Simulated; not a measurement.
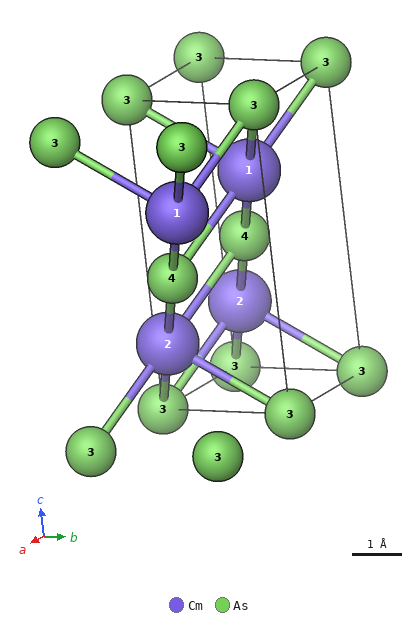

Fig. 1: The structure as given in the input (ball-and-stick view of the reduced cell, repeated 2 × 1 × 1, seen slightly off an axis; atoms are numbered from 1 in the order of the input). Near neighbours in the crystal (not all of them lie inside the picture): Cm has 6 As at 2.98 Å; As has 6 Cm at 2.98 Å.

## Run report: CmAs, density-of-states calculation

System: CmAs (Fm-3m, 4 atoms in the cell).
Method: DFT with r2SCAN, PAW plane waves, Ueff = 2.6 eV on Cm f, spin-polarised.

The structure derives from an entry of the Crystallography Open Database. It belongs to a series of runs on one base structure; here: another self-consistent electronic state. Figures and captions count atoms from 1; the log counts them from 0 in places.

**Input file**
```yaml
crystal:
  lattice:
    - [2.97896826, 2.97896826, 5.95793653]
    - [5.95793653, 2.97896826, 2.97896826]
    - [2.97896826, 5.95793653, 2.97896826]
  atoms:
    - { symbol: Cm, position: [0.25, 0.25, 0.25], spin: 7.0 }
    - { symbol: Cm, position: [0.75, 0.75, 0.75], spin: -7.0 }
    - { symbol: As, position: [0.0, 0.0, 0.0] }
    - { symbol: As, position: [0.5, 0.5, 0.5] }
kpoints:
  mp_grid: { grid: [6, 6, 6], shift: [0, 0, 0] }
magnetization:
  spin_polarized: true
scf:
  occupations: { method: fermi_dirac }
  lower_state_search: "off"
  max_iter: 200
hamiltonian:
  pseudopotentials: { kind: paw }
  xc: r2scan
  hubbard:
    projectors: all-electron-ortho-atomic
    sites: [{ species: Cm, l: f, u_eff: 2.6 }]
basis:
  ecutwfc: 500
  fft_grid_basis: typed
output:
  forces: true
  stress: true
  eigenvalues: true
  bader: true
  populations: true
  elf: true
  write_potential: true
  volumetric_format: npy
  dos:
    e_range: [-12, 8]
    de: 0.05
    projected: { site_lists: { As: [As], Cm: [Cm] } }
checkpoint:
  read: saved_state
```

Launched with:
```bash
dft run input.yaml --threads 1 --pin off --max-ram 2560MiB --backend cpu --events-out ev --progress --plain --runs-dir out
```

**Log**
```
Cm: projections on atomic orbitals take those of the free atom [Xe 4f14 5d10] 5f7 6s2 6p6 6d1 7s2, of charge +0.00 (hamiltonian.pseudopotentials.projection_atoms); the dataset's partial waves leave at most 1.5e-4 of an orbital's norm unspanned inside its sphere
As: projections on atomic orbitals take those of the free atom [Ar] 3d10 4s2 4p3, of charge +0.00 (hamiltonian.pseudopotentials.projection_atoms); the dataset's partial waves leave at most 1.7e-6 of an orbital's norm unspanned inside its sphere
Engine: dft, x86_64-unknown-linux-gnu
Pseudopotentials: kind: paw
Pseudopotential: Cm, paw, valence charge 18, recommended cutoff 500 eV (meta_gga), Cm.paw
Pseudopotential: As, paw, valence charge 15, recommended cutoff 500 eV (meta_gga), As.paw
Functional definition: r2SCAN
  parameter k0 = 0.174
  parameter k1 = 0.065
  parameter a1 = 4.9479
  exchange = r2scan_x(k0 = k0, k1 = k1, a1 = a1)
  correlation = r2scan_c
Crystal: 4 atoms, lattice volume = 105.744 Å³
Basis set: ecut = 500 eV, 2713 PW (Γ), exchange–correlation on 216×216×216 points (64 copies of the dense FFT grid, shifted against one another)
Bands: 48, of which v1, the nominal top of the filled ones, is band 33 counted from 1 (32 counted from 0)
Symmetry: 12 space group operations
Space group: R-3m (ITA 166), of the structure as read, at distance tolerance 4.7e-5 Å
Magnetic group: BNS 166.102 (UNI 1332), of the structure as read, at distance tolerance 4.7e-5 Å
k-points: 32 of 216
Non-local potential: Cm, projectors of the file, l = 0: 3, l = 1: 2, l = 2: 2, l = 3: 3
Non-local potential: As, projectors of the file, l = 0: 2, l = 1: 2, l = 2: 3, l = 3: 1
PAW form: soft (Blöchl's): semilocal exchange-correlation on the pseudo side does not see the compensation charge
PAW frozen core: Cm, regenerated for the run's functional (the file was generated under x = pbe(κ = 0.804, μ = 0.2195149727645171), c = pbe(β = 0.06672455060314922))
PAW frozen core: As, regenerated for the run's functional (the file was generated under x = pbe(κ = 0.804, μ = 0.2195149727645171), c = pbe(β = 0.06672455060314922))
PAW one-centre angular grid: Cm, 2702 points (default); XC on 160 Gauss nodes
PAW one-centre angular grid: As, 590 points (default); XC on 160 Gauss nodes
Initial density: read from a saved state, or passed on in memory by an earlier SCF of this step, an earlier step, the calling program or the single point that the run made first
Starting moments: Σ|m| = 14 μB on 2 of 4 sites; this step starts from the density that it was given
Initial wavefunctions: pseudopotential atomic-orbital guess
Functional: x = r2scan, c = r2scan; τ floored in thin density (d = 2e-4 eV/Å³)
the translation (0.5, 0.5, 0.5) carries every atom to within crystal.symmetry.tolerance of an atom of its element with the starting moment reversed, but both spin channels are solved: the run starts from a saved state that isn't shown to keep it, or this solve from the single point that its walk made first
iter 1 solved again at ethr=4.93e-7 eV; its pass at ethr=3.10e-3 eV (dr2=3.25e-4 eV) is discarded
SCF iter   1: F=-42134.063197 eV  HF=-42134.049285 eV  |F-HF|=1.39e-2  |Δ(HF+E_count)|=         —  Δρ=9.43e-4 (↑9.43e-4 ↓9.43e-4)  dr2=3.35e-4  dr2_τ=1.12e-4  dr2_m=1.00e-4  M=0.000 μB ∫|m|=14.486 μB  β_m=0.30  ethr=4.93e-7  ⟨swp⟩=2.3  Hψ=18679  notcnv=0
preconditioner: auto → Kerker (q_TF=auto, 2.522 Å⁻¹)  [metal: Δε(μ)=0.170 eV  Ē_g=12.907 eV  σ=0.100 eV  W_gap=0.39  n_scr=28 (ndim 8)  ℏωp=23.4 eV  f_vac=0.000  D(μ)=0.39/eV (n_scr^D=0)]
spin=Collinear: Kerker preconditioning applied to the charge; magnetization (m = ρ↑ − ρ↓) channel mixes plain (no charge-response kernel on spin).
SCF iter   2: F=-42134.063856 eV  HF=-42134.060824 eV  |F-HF|=3.03e-3  |Δ(HF+E_count)|=   1.15e-2  Δρ=6.77e-4 (↑6.77e-4 ↓6.77e-4)  dr2=1.79e-4  dr2_τ=3.24e-5  dr2_m=5.37e-5  M=0.000 μB ∫|m|=14.484 μB  β_m=0.30  ethr=4.93e-7  ⟨swp⟩=2.0  Hψ=6310  notcnv=0  κ⁻¹=1.0e0(r=1)
SCF iter   3: F=-42134.063993 eV  HF=-42134.063279 eV  |F-HF|=7.14e-4  |Δ(HF+E_count)|=   2.45e-3  Δρ=2.59e-4 (↑2.59e-4 ↓2.59e-4)  dr2=4.37e-5  dr2_τ=7.02e-6  dr2_m=2.94e-5  M=0.000 μB ∫|m|=14.484 μB  β_m=0.30  ethr=2.71e-7  ⟨swp⟩=2.0  Hψ=5392  notcnv=0  κ⁻¹=3.9e-2(r=2)
SCF iter   4: F=-42134.064126 eV  HF=-42134.063848 eV  |F-HF|=2.77e-4  |Δ(HF+E_count)|=   5.69e-4  Δρ=1.50e-4 (↑1.50e-4 ↓1.50e-4)  dr2=1.21e-5  dr2_τ=2.75e-6  dr2_m=1.65e-5  M=0.000 μB ∫|m|=14.484 μB  β_m=0.30  ethr=6.63e-8  ⟨swp⟩=2.0  Hψ=5136  notcnv=0  κ⁻¹=2.2e-3(r=3)
SCF iter   5: F=-42134.064137 eV  HF=-42134.063997 eV  |F-HF|=1.40e-4  |Δ(HF+E_count)|=   1.48e-4  Δρ=1.04e-4 (↑1.04e-4 ↓1.04e-4)  dr2=1.83e-6  dr2_τ=1.34e-6  dr2_m=8.69e-6  M=0.000 μB ∫|m|=14.485 μB  β_m=0.30  ethr=1.84e-8  ⟨swp⟩=2.0  Hψ=4428  notcnv=0
Mixer restart at iter 5: flushing history
spin-set hold released at iteration 5 (settled: charge residual and site-moment steps within their bounds): the magnetisation degrees of freedom join the quasi-Newton model from the next iteration; the mixer history was flushed
SCF iter   6: F=-42134.064144 eV  HF=-42134.064070 eV  |F-HF|=7.42e-5  |Δ(HF+E_count)|=   7.32e-5  Δρ=7.34e-5 (↑7.34e-5 ↓7.34e-5)  dr2=8.24e-7  dr2_τ=6.76e-7  dr2_m=4.38e-6  M=0.000 μB ∫|m|=14.485 μB  β_m=0.30  ethr=2.77e-9  ⟨swp⟩=2.0  Hψ=5200  notcnv=0  κ⁻¹=1.0e0(r=1)
SCF iter   7: F=-42134.064151 eV  HF=-42134.064148 eV  |F-HF|=2.56e-6  |Δ(HF+E_count)|=   7.84e-5  Δρ=1.47e-5 (↑1.47e-5 ↓1.47e-5)  dr2=2.85e-7  dr2_τ=1.60e-8  dr2_m=1.21e-7  M=-0.000 μB ∫|m|=14.485 μB  β_m=0.30  ethr=1.25e-9  ⟨swp⟩=2.6  Hψ=5256  notcnv=0  κ⁻¹=1.4e-2(r=2)
SCF iter   8: F=-42134.064151 eV  HF=-42134.064151 eV  |F-HF|=2.40e-7  |Δ(HF+E_count)|=   2.74e-6  Δρ=5.63e-6 (↑5.63e-6 ↓5.63e-6)  dr2=9.75e-8  dr2_τ=5.04e-10  dr2_m=1.19e-8  M=-0.000 μB ∫|m|=14.485 μB  ethr=1.52e-10  ⟨swp⟩=9.6  Hψ=18904  notcnv=0
SCF 1 converged in 8 iterations: F = -42134.064151 eV  dr2 = 9.75e-8
  greatest PAW one-centre occupation: 0.999 electrons in one spin orbital (limit 2), on the As atom at site 3 (counted from 0), in its partial waves of l = 2
this state was not tested for a lower state beside it, because the mixer in use, unlike msr1, does not test its closes by its own steps (another_mixer; see scf.mixing.algorithm and scf.lower_state_search)
SCF converged after 8 iterations
Magnetization: -0.0000 μB (33.0000 up, 33.0000 down)
Absolute magnetization: 14.4874 μB (∫|ρ↑−ρ↓|, with the PAW one-centre terms)
Spin contamination: 7.0545 ħ² per cell (⟨S²⟩ above its minimum at these occupations)
Per-site moments (μB) at R_I (Å): [(6.880956626233648, 1.2288244103437498), (-6.880956656063303, 1.2288244103437496), (-6.068635844794295e-9, 1.2288244103437498), (-6.068637221783698e-9, 1.2288244103437496)]
Free energy (F): -42134.064151 eV
Harris-Foulkes:  -42134.064151 eV  (|F-HF|=2.40e-7)
Internal energy: -42134.050123 eV  (E = F + TS)
E sigma→0 (E₀):  -42134.057137 eV
Entropy (-TS):   -0.014028 eV (-3.507 meV/atom)
Fermi energy:    12.529469 eV
--- Per-component energies (eV) ---
  E_band       = -463.924126
  E_kinetic    = 917.523360
  E_local      = -6988.518976  (includes V_loc(G=0)·N_el)
  E_nonlocal   = 222.266967
  E_hartree    = 3241.084602
  E_xc         = -480.688505
  E_vxc        = -586.911870  (∫ρ·V_xc dr)
  E_hubbard    = 0.243648  (on-site DFT+U / exact-exchange correction)
  E_vhub       = -17.871403  (the Hubbard potential's part of the band-sum identity)
  E_paw        = -31538.919536  (= ΣΔE_a)
  E_vpaw       = -525.690207  (= ΣTr[D̂ρ^β])
  E_aug_tail   = -0.000012  (compensation charges beyond the density's cutoff)
  E_vtau       = 33.112171  (kinetic-family band-sum trace: ∫τ·v_τ [+ j·A + Jᵃ·Aᵃ] dr)
  E_ewald      = -7505.744192
  E_core_change = -1.297480  (= ΣΔE_core)
  E_smearing   = -0.014028  (= −TS)
  E_closure    = 0.000000  (closes the sum)
  Σ components = -42134.064151   (vs F -42134.064151, Δ=0.00e0)
--- Forces (eV/Å), atoms counted from 1 ---
  atom   1  Cm     0.00000000     0.00000000    -0.00000000
  atom   2  Cm    -0.00000000    -0.00000000     0.00000000
  atom   3  As     0.00000011     0.00000011     0.00000011
  atom   4  As    -0.00000011    -0.00000011    -0.00000011
  max |Σ_I F_I| component: 0.00e0 eV/Å
--- Stress (GPa, compression-positive) ---
        0.394360       0.054092       0.054092
        0.054092       0.394360       0.054092
        0.054092       0.054092       0.394360
  P = ⅓ Tr σ = 0.3944 GPa (3.944 kbar)
--- Band table (eV; the first three rows and the last of 64) ---
  k-point 0 ↑: bands = ["-40.8898", "-36.2910", "-22.4489", "-22.4489", "-22.4480", "-22.4480", "-22.4335", "-22.4335", "-22.4334", "-22.4332", "-22.4329", "-22.4329", "-10.2040", "-10.0501", "-10.0501", "-7.2003", "-6.9996", "-6.9996", "1.1531", "2.8467", "7.6471", "7.6471", "7.6885", "7.7667", "7.8025", "7.8025", "7.8765", "7.9696", "10.3044", "10.3044", "12.7418", "12.7794", "12.7794", "14.2545", "14.2545", "14.2701", "15.3119", "15.3119", "15.4184", "15.6874", "15.6874", "15.8833", "15.9063", "16.0484", "16.2789", "16.2789", "17.5039", "17.5039"]
  k-point 1 ↑: bands = ["-40.8890", "-36.2897", "-22.4488", "-22.4484", "-22.4482", "-22.4480", "-22.4335", "-22.4333", "-22.4333", "-22.4331", "-22.4329", "-22.4328", "-10.1887", "-10.1050", "-10.0618", "-7.1810", "-7.0856", "-7.0164", "1.4783", "2.6921", "7.6339", "7.6702", "7.7026", "7.7472", "7.7752", "7.7979", "7.8345", "8.4845", "10.4188", "10.4713", "11.0235", "12.0401", "12.1649", "13.9983", "14.8836", "14.9451", "15.3640", "15.4756", "15.5937", "15.7149", "15.7225", "15.9543", "16.0868", "16.5379", "16.6579", "16.9706", "17.0171", "17.4509"]
  k-point 2 ↑: bands = ["-40.8873", "-36.2871", "-22.4486", "-22.4485", "-22.4480", "-22.4476", "-22.4335", "-22.4332", "-22.4329", "-22.4329", "-22.4327", "-22.4326", "-10.2133", "-10.1564", "-10.0850", "-7.2520", "-7.1380", "-7.0498", "2.1113", "2.5002", "7.6552", "7.7035", "7.7070", "7.7639", "7.7748", "7.8012", "7.8073", "9.2193", "9.4641", "10.4832", "10.7456", "11.1162", "11.5058", "13.6950", "15.1039", "15.5214", "15.5290", "15.5627", "15.5974", "15.7856", "15.8112", "16.1857", "16.4077", "16.6235", "17.4505", "17.5760", "17.9953", "18.3321"]
  k-point 31 ↓: bands = ["-40.8898", "-36.2910", "-22.4485", "-22.4485", "-22.4483", "-22.4483", "-22.4334", "-22.4333", "-22.4332", "-22.4332", "-22.4332", "-22.4332", "-10.1977", "-10.0501", "-10.0501", "-7.2208", "-6.9996", "-6.9996", "1.9007", "1.9225", "7.5156", "7.6314", "7.6314", "7.7514", "7.8006", "7.8006", "7.8765", "9.5976", "10.3795", "10.8860", "10.8860", "11.5565", "11.5565", "14.1470", "14.6823", "14.6823", "15.5386", "15.5873", "15.5873", "15.6993", "15.9063", "16.0221", "16.0221", "16.1091", "16.1091", "16.3637", "18.5153", "18.5153"]
Occupation matrices written to [file]
--- Löwdin populations: 4 sites ---
  site symbol       q [e]    m [muB]
     0     Cm     17.5619     7.1842
     1     Cm     17.5619    -7.1842
     2     As     15.4030    -0.0000
     3     As     15.4030    -0.0000
  spilling = 0.001065 (of n_electrons = 66.000000)
--- Bader charges: 4 sites ---
  site symbol  charge [e]  shift [e]    m [muB]
     0     Cm      1.6198     0.0000     7.0787
     1     Cm      1.6198     0.0000    -7.0787
     2     As     -1.6198     0.0000     0.0000
     3     As     -1.6198     0.0000     0.0000
  estimated error of the sums over rays = 5.2e-4 e
```

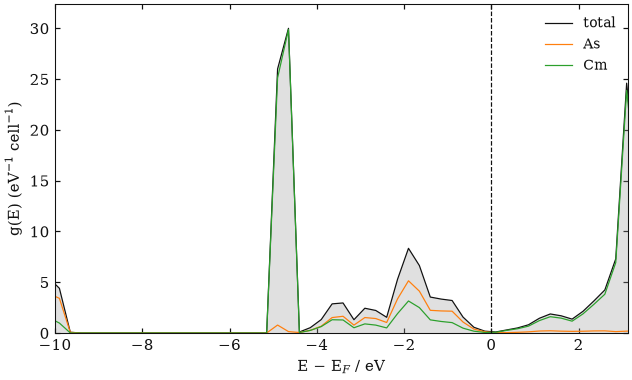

Fig. 2: Density of states (projected on Löwdin-orthogonalised atomic shells), with energies from the Fermi level.

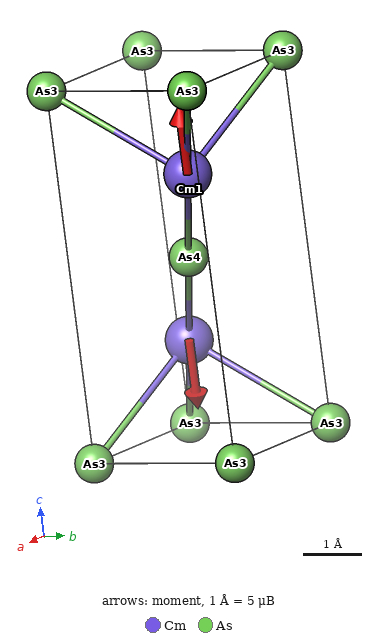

Fig. 3: Magnetic moments of the sites as red arrows (ball-and-stick view of the reduced cell, seen slightly off an axis; atoms are numbered from 1 in the order of the input); small moments hardly show. The run is collinear, so the axis drawn is arbitrary. Site moments: Cm2 (−6.88 μB); Cm1 (6.88 μB). They are counted near the atoms and needn't add up to the moment of the cell.

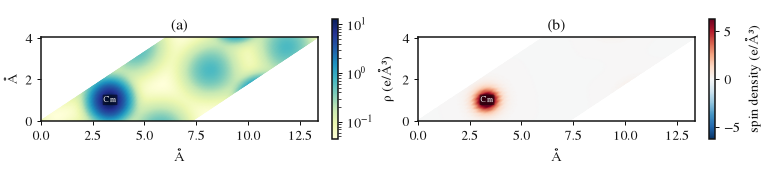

Fig. 4: (a) valence pseudo-density; (b) spin density on the plane of lattice vectors 2 and 3 of the input at fractional height 0.250 along vector 1, interpolated from points about 0.3 Å apart. The plane passes within 0.2 Å of Cm sites. The density in this plane falls to 0.045 e/Å³ at its lowest. The fields are smooth PAW fields, not the true ones close to the nuclei.

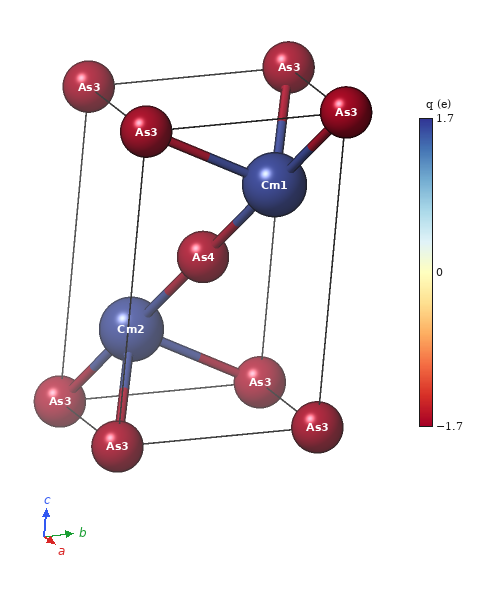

Fig. 5: Bader charges, as the colour of each atom (ball-and-stick view of the reduced cell, seen slightly off an axis; atoms are numbered from 1 in the order of the input). By element: Cm +1.62 and As −1.62 e.

**Summary**

```tsv
quantity	value
outcome	converged
space group (tolerance 0.01 Å)	Fm-3m (225)
electrons treated	66
free energy	−42134.0642 eV
Fermi energy	12.529 eV
net moment of the cell	0.00 μB
integrated absolute moment	14.49 μB
pressure	0.39 GPa
largest force (length of the vector)	under 0.001 eV/Å
hardware	1 thread of an x86-64 CPU, shared host
wall time	95 s
peak memory	1.6 GiB
```

**Notes**

The electronic state found may not be the lowest one. Warnings of the run: the state was not tested for a lower one. DFT+U on an f shell has many self-consistent states, and spin–orbit coupling is left out here. This electronic state lies 7 meV per atom above the lowest one found.
